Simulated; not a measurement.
# GaN (F-43m): H_N, q = +1, part 2 of 2

How does the lattice of GaN (F-43m) respond to H_N at charge +1, and which states lie at the filling edge? The model is a cell of 54 host atoms with 1 N taken out and 1 H put in.

Plane-wave PAW DFT, r2SCAN; relaxation and single points of a defect supercell at fixed charge in a uniform background.

So far: Set-up; Relaxing the atoms, r2SCAN.

### Step 2. Relaxing the atoms, r2SCAN (continued)

Level of this step: plane-wave PAW DFT, r2SCAN; relaxation of all atoms of a defect supercell at fixed charge in a uniform background; PAW set soft_1.

The steps of the relaxation:

```
step  energy less that of the first step (eV)  largest force component (eV/Å)
   1                                   0.0000                          1.5932
   2                                  -1.1890                          0.8716
   3                                  -1.5323                          0.0837
   4                                  -1.5368                          0.0519
   5                                  -1.5386                          0.0431
   6                                  -1.5406                          0.0197
   7                                  -1.5406                          0.0192
   8                                  -1.5411                          0.0184
   9                                  -1.5429                          0.0595
  10                                  -1.5646                          0.2609
  11                                  -1.6765                          0.3488
  12                                  -1.7501                          0.1629
  13                                  -1.7351                          0.3295
  14                                  -1.7658                          0.1060
  15                                  -1.7687                          0.0454
  16                                  -1.7694                          0.0107
```

Relaxation step 13 was tried and not accepted.

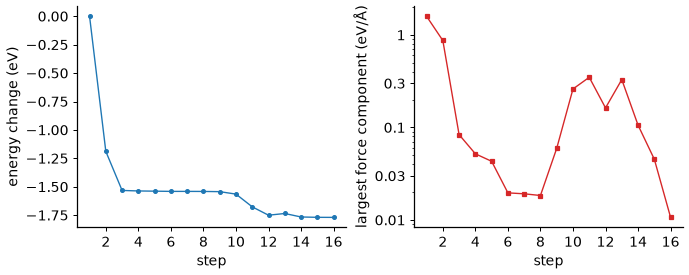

Energy and largest force along the relaxation.

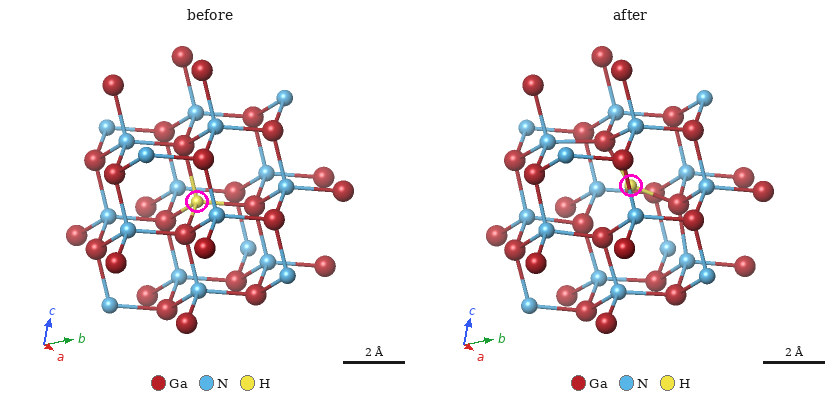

Before and after: the atoms that start within 5 Å of the centre. H28, which moves most, is ringed if it is among them.

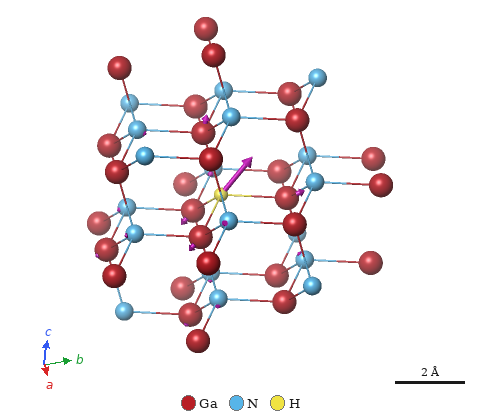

Displacements in the relaxation from the typed sites near the centre, exaggerated, the mean shift taken out; the longest in the cell stands for 0.69 Å.

The atoms that moved most (Å, from the sites as typed, ahead of the random displacement, the mean shift of all atoms taken out):

```
atom      dx      dy      dz  length
 H28   0.694  -0.001  -0.001   0.694
Ga29   0.131   0.051  -0.051   0.150
Ga33   0.131  -0.051   0.051   0.149
Ga27  -0.137   0.000   0.001   0.137
Ga45  -0.137   0.000   0.000   0.137
 N10  -0.041   0.042   0.042   0.072
 N46  -0.041  -0.041  -0.042   0.072
Ga43  -0.051  -0.011   0.011   0.053
```

The largest force component ends at 0.0107 eV/Å, within the tolerance of 0.02 eV/Å. The energy fell by 1.77 eV, counted from the randomly displaced start.

Neighbours of H28 at the end:

```
atom  distance (Å)
Ga33         1.755
Ga29         1.755
Ga27         2.519
Ga45         2.521
 N12         2.757
 N16         2.757
 N30         2.758
 N34         2.758
```

### Step 3. Levels and charges at this geometry

This run also reports how far each state near the gap is spread, and the spin density at the nuclei.

qp1_M1.point/input.yaml reads:

```yaml
crystal:
  checkpoint: "../qp1_M1.relax.run"
  host: checkpoint
total_charge: 1
basis:
  ecutwfc: 500
  xc_grid: 2
hamiltonian:
  xc: r2scan
  pseudopotentials: { kind: paw, paw: { folder: soft_1 } }
kpoints:
  mp_grid: { grid: [2, 2, 2], shift: [0.5, 0.5, 0.5] }
magnetization:
  spin_polarized: true
  initial_magnetization: 1
  spin_locking: { lock_magnetization: hard }
scf:
  occupations: { method: fixed }
  max_iter: 80
output:
  forces: true
  eigenvalues: true
  charged_corrections:
    epsilon: 6.0
    static_epsilon: 10.56
    defect_position: [0.416667, 0.416667, 0.416667]
  eigenstates: { localisation: true }
  populations: true
  efg: {}
checkpoint:
  read: "../qp1_M1.relax.run"
  write: "../qp1_M1.point.run"
  compress: false
  write_wavefunctions: false
  write_every: 100000
```

Launch:

```bash
$ dft run input.yaml --threads 4 --pin off --max-ram 15073MiB --backend cpu --events-out ev --progress --plain --runs-dir out
```

Numbers of over 12 decimals in the logs are rounded to 6 here.

The log of the run:

```text
[...]
crystal.checkpoint: the structure is that of <dir>, a `relax` run, at its step 16: its result, under r2scan at a charge of 1 e; 54 atoms read, 0 with a starting moment; crystal.structure_sha256 for this input is
[...]
Crystal: 54 atoms, lattice volume = 614.353 Å³
Basis set: ecut = 500 eV, 15593 PW (Γ), exchange–correlation on 144×144×144 points (8 copies of the dense FFT grid, shifted against one another)
Bands: 295, of which v1, the nominal top of the filled ones, is band 241 counted from 1 (240 counted from 0)
Symmetry: 1 space group operations
[...]
k-points: 4 of 8 (time reversal used)
[...]
Stability of the state it starts from, as read at its close in the collinear treatment: not read, because the mixer in use, unlike msr1, does not test its closes by its own steps (another_mixer); its run was given moments
Starting moments: Σ|m| = 1 μB on 54 of 54 sites; this step starts from the density that it was given
[...]
SCF iter   1: F=—  HF=-112400.033593 eV  |F-HF|=—  |Δ(HF+E_count)|=         —  Δρ=5.72e-7 (↑5.72e-7 ↓5.72e-7)  dr2=6.67e-9  dr2_τ=2.78e-11  dr2_m=2.78e-12  M=1.000 μB ∫|m|=1.098 μB  β_m=1.20  ethr=4.52e-12  ⟨swp⟩=3.5  Hψ=5824  notcnv=0
[...]
SCF iter   2: F=-112400.033593 eV  HF=-112400.033593 eV  |F-HF|=6.02e-9  |Δ(HF+E_count)|=   6.04e-9  Δρ=4.64e-7 (↑4.60e-7 ↓4.64e-7)  dr2=4.29e-9  dr2_τ=1.65e-11  dr2_m=3.90e-13  M=1.000 μB ∫|m|=1.098 μB  ethr=1.39e-12  ⟨swp⟩=2.0  Hψ=4316  notcnv=0
SCF 1 converged in 2 iterations: F = -112400.033593 eV  dr2 = 4.29e-9
[...]
this state was not tested for a lower state beside it, because the mixer in use, unlike msr1, does not test its closes by its own steps (another_mixer; see scf.mixing.algorithm and scf.lower_state_search)
SCF converged after 2 iterations
Magnetization: 1.0000 μB (241.0000 up, 240.0000 down)
Absolute magnetization: 1.0999 μB (∫|ρ↑−ρ↓|, with the PAW one-centre terms)
[...]
Per-site moments (μB) at R_I (Å): [(4.779105701371189e-5, 0.802375), (0.0010089, 0.801091), (0.00303595, 0.800112), [... 51 left out ...]
Free energy (F): -112400.033593 eV
[...]
Internal energy: -112400.033593 eV  (E = F + TS)
E sigma→0 (E₀):  -112400.033593 eV
Fermi energy:    10.992287 (↑ 10.992287, ↓ 9.194372) eV
[...]
--- Forces (eV/Å), atoms counted from 1 ---
  atom   1  Ga     0.00053489    -0.00136898    -0.00106286
  atom   2  N     -0.00081876     0.00111101     0.00034041
  [... 7 atoms left out ...]
  atom  10  N     -0.00081115    -0.00234538    -0.00097803
  [... 13 atoms left out ...]
  atom  24  N      0.00000627     0.00235389    -0.00079385
  [... 2 atoms left out ...]
  atom  27  Ga    -0.00818424    -0.00790740    -0.01069705
  atom  28  H     -0.00197417     0.00139424     0.00168845
  atom  29  Ga     0.00314321     0.00868787    -0.00729649
  atom  30  N      0.00147078     0.00189361    -0.00057489
  [... 1 atom left out ...]
  atom  32  N     -0.00066925    -0.00132156     0.00248695
  atom  33  Ga     0.00391305    -0.00800496     0.00867616
  [... 11 atoms left out ...]
  atom  45  Ga    -0.00796531     0.00533077     0.00517217
  atom  46  N     -0.00193764     0.00015931     0.00116181
  [... 8 atoms left out ...]
  max |Σ_I F_I| component: 1.58e-3 eV/Å
--- PAW observables at the nuclei: V_zz in 10²¹ V/m², potentials from the cell's mean, atoms counted from 1 ---
  [... 18 lines on atoms farther from the defect left out ...]
  atom  10  N  V_zz =    +1.630195   η = 0.2719   by run symmetry: allowed
            electrostatic potential = -517.538810 V   contact ρ = 1412.685374 e/Å³   contact ρ_s (e/Å³): all electrons +0.128399, valence +0.129180
  [... 26 lines on atoms farther from the defect left out ...]
  atom  24  N  V_zz =    +1.454179   η = 0.4555   by run symmetry: allowed
[...]
atom  27  Ga V_zz =   +13.225464   η = 0.3038   by run symmetry: allowed
[...]
atom  28  H  V_zz =    +0.988502   η = 0.0355   by run symmetry: allowed
[...]
atom  29  Ga V_zz =   +13.293160   η = 0.2108   by run symmetry: allowed
[...]
atom  30  N  V_zz =    -0.512207   η = 0.7521   by run symmetry: allowed
[...]
atom  32  N  V_zz =    +1.454041   η = 0.4564   by run symmetry: allowed
[...]
atom  33  Ga V_zz =   +13.280058   η = 0.2103   by run symmetry: allowed
[...]
atom  45  Ga V_zz =   +13.232891   η = 0.3050   by run symmetry: allowed
[...]
atom  46  N  V_zz =    +1.644728   η = 0.2606   by run symmetry: allowed
[...]
--- Charged-cell corrections in eV (Makov–Payne, q = +1.000 e, ε = 6.000 of the electrons, 10.560 with the ions) ---
[...]
E_corr1          = +0.407697  (monopole, q²α_M/2εL)
  F Makov-Payne    = n/a  (the rows are of the electrons' constant alone; dft place-levels tells what screens the charge)
[...]
--- Band table (eV; the first three rows and the last of 8) ---
[...]
[... further k-points left out ...]
--- Löwdin populations: 54 sites ---
  site symbol       q [e]    m [muB]
     0     Ga     12.1502     0.0002
     1      N      5.7962     0.0011
  [... 7 atoms left out ...]
     9      N      5.7787     0.0040
  [... 13 atoms left out ...]
    23      N      5.7835     0.0024
  [... 2 atoms left out ...]
    26     Ga     12.3051     0.2629
    27      H      1.1245     0.0463
    28     Ga     12.2191     0.0238
    29      N      5.7944     0.0183
  [... 1 atom left out ...]
    31      N      5.7834     0.0024
    32     Ga     12.2191     0.0239
  [... 11 atoms left out ...]
    44     Ga     12.3058     0.2652
    45      N      5.7787     0.0048
  [... 8 atoms left out ...]
  spilling = 0.001637 (of n_electrons = 481.000000)
```

Elapsed: 1.8 min, on 4 threads of Arm Neoverse V1, shared host; peak memory 4.7 GiB; 7.1 min of CPU time.

States next to the filling edge at the first k-point, on the run's own zero (eigenstates.tsv). The participation number counts the atoms that a state is spread over, of 54; bands count from 0.

```
spin  band  energy (eV)  occupation  participation  largest share on  share
down   234        8.546        1.00           33.0               N40   0.04
down   235        8.570        1.00           33.1               N54   0.06
down   236        8.739        1.00           33.0               N54   0.05
down   237        8.752        1.00           33.9               N18   0.05
down   238        9.192        1.00           28.8               N14   0.05
down   239        9.194        1.00           29.8                N6   0.05
down   240       11.848        0.00           18.8              Ga27   0.15
down   241       12.545        0.00           29.5              Ga45   0.10
down   242       12.987        0.00           10.3               H28   0.18
down   243       13.147        0.00           15.5              Ga45   0.17
down   244       13.978        0.00           50.1              Ga45   0.03
  up   235        8.556        1.00           31.9               N54   0.07
  up   236        8.719        1.00           33.1               N50   0.05
  up   237        8.733        1.00           33.6               N18   0.05
  up   238        9.173        1.00           29.1                N6   0.05
  up   239        9.178        1.00           28.5                N6   0.05
  up   240       10.992        1.00           10.4              Ga27   0.19
  up   241       12.269        0.00           41.0              Ga45   0.08
  up   242       12.844        0.00           17.1              Ga45   0.15
  up   243       12.920        0.00           10.4               H28   0.18
  up   244       13.920        0.00           49.7              Ga45   0.03
  up   245       14.026        0.00           48.7              Ga19   0.03
```

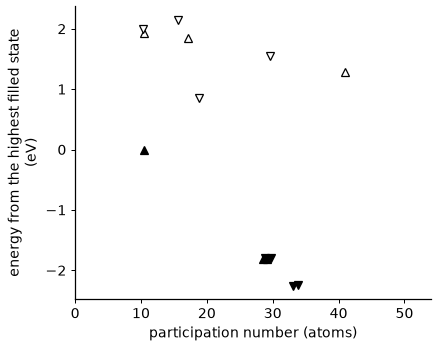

States next to the filling edge at the first k-point: energy against spread. Filled marks are occupied, open marks empty; triangles up and down are the spins.

Under r2SCAN at the first k-point of a 2×2×2 shifted mesh, the highest filled state is spin up, spread over 10 of 54 atoms, and the lowest empty one, 0.86 eV above it, is spin down, spread over 19 of 54 atoms.

Valence electrons by atom (Löwdin), nearest atoms first, with the excess over far atoms of the same element, which can also hold differences between inequivalent host sites (the log counts sites from 0):

```
atom  distance from the centre (Å)  electrons  excess
 H28                          0.70      1.125       -
Ga27                          2.03     12.305   0.155
Ga45                          2.03     12.306   0.155
Ga29                          2.08     12.219   0.069
Ga33                          2.09     12.219   0.069
 N10                          3.12      5.779  -0.018
 N46                          3.12      5.779  -0.018
 N24                          3.14      5.783  -0.014
```

The largest moments in the atoms' spheres: H28 0.06, N26 0.05, N22 0.05, N44 0.05, N40 0.05, Ga45 0.04 μB.

Contact couplings A = (2/3) μ0 ge μB gN μN ρs / (2S h), for each element's most abundant magnetic isotope:

```
atom  isotope  distance from the centre (Å)  contact spin density (e/Å³)  A (MHz)
Ga27     69Ga                          2.03                         5.30    845.6
Ga45     69Ga                          2.03                         5.26    838.1
 H28       1H                          0.70                        0.211    139.8
Ga33     69Ga                          2.09                        0.760    121.2
Ga29     69Ga                          2.08                        0.759    121.1
 Ga7     69Ga                          4.90                        0.433     69.1
 Ga3     69Ga                          4.90                        0.433     69.0
Ga21     69Ga                          4.90                        0.408     65.1
Ga25     69Ga                          4.90                        0.408     65.1
 Ga9     69Ga                          4.90                        0.372     59.2
```

From the caveats of place-levels on the r2SCAN run of this state at a 2×2×2 shifted mesh, each cut to its opening words:

- charge +1 (1 μB): its alignment with the host at atomic sites is doubtful: the mean over the far sites moves by -0.1388 eV from their farther parts to their nearer, more than [...]
- charge +1 (1 μB): flagged: stability check not made

### Step 4. What came out

| Quantity | Value |
| --- | --- |
| charge | +1 |
| total moment | 1.00 μB, locked in the input |
| energy gained in the first finished relaxation of this state as set up | 1.77 eV, from the randomly displaced start |
| largest displacement from the ideal sites | 0.69 Å |
| neighbours of H28 | Ga 1.75, Ga 1.76, Ga 2.52, Ga 2.52, N 2.76, N 2.76, N 2.76, N 2.76 Å |
| move of H28 off its site | 0.69 Å |
| highest filled state at the first k-point | spin up, spread over 10 of 54 atoms |
| lowest empty state at the first k-point | 0.86 eV above it, spin down, spread over 19 of 54 atoms |
| largest contact hyperfine coupling | 846 MHz (69Ga, Ga27) |

**Reading.** At charge +1 the cell relaxes by 1.77 eV from its start (a figure that depends in part on that start) in its first finished relaxation; after the last one (r2SCAN) atoms stand up to 0.69 Å from the ideal sites; at the first k-point the highest filled state is spread over 10 of 54 atoms and the lowest empty one lies 0.86 eV above it. place-levels (r2SCAN) holds charge +1 at 1 μB, and puts (+2/+1) at 1.78 eV (no change of the lowest state) and (+1/0) at 1.51 eV (no change of the lowest state) above the valence top, with a gap of 2.17 eV. The energy fell by 1.769 eV from the randomly displaced start; against the sites as typed, H28 ends farthest off, by 0.69 Å, once the mean shift is taken out. H28 ends 0.70 Å from where it was put, so the defect's name tells the start alone. Against a neutral run at the same places, place-levels reads the difference in charge as narrow (1.29 Å where it is widest against the cell, wide from 1.35 Å); the carrier so read can be that of either run. Keep in mind: r2SCAN makes the gap too small and tends to spread out bound carriers.

[Logs are printed without paths, hosts, clocks, repeated set-up lines and the standing remarks that a program may print on its own settings, such as how far it seeks lower states.]

[Hosts, paths, dates, database ids (printed as entryN), source tags and the programs' standing remarks are cut or masked in the printed files.]

[A defect's name tells the site on which it was built; relaxed atoms can leave that site.]

[For some hosts the program warned that the k-mesh of the response run may be too coarse for force constants and the static dielectric constant; such warnings are not shown here.]
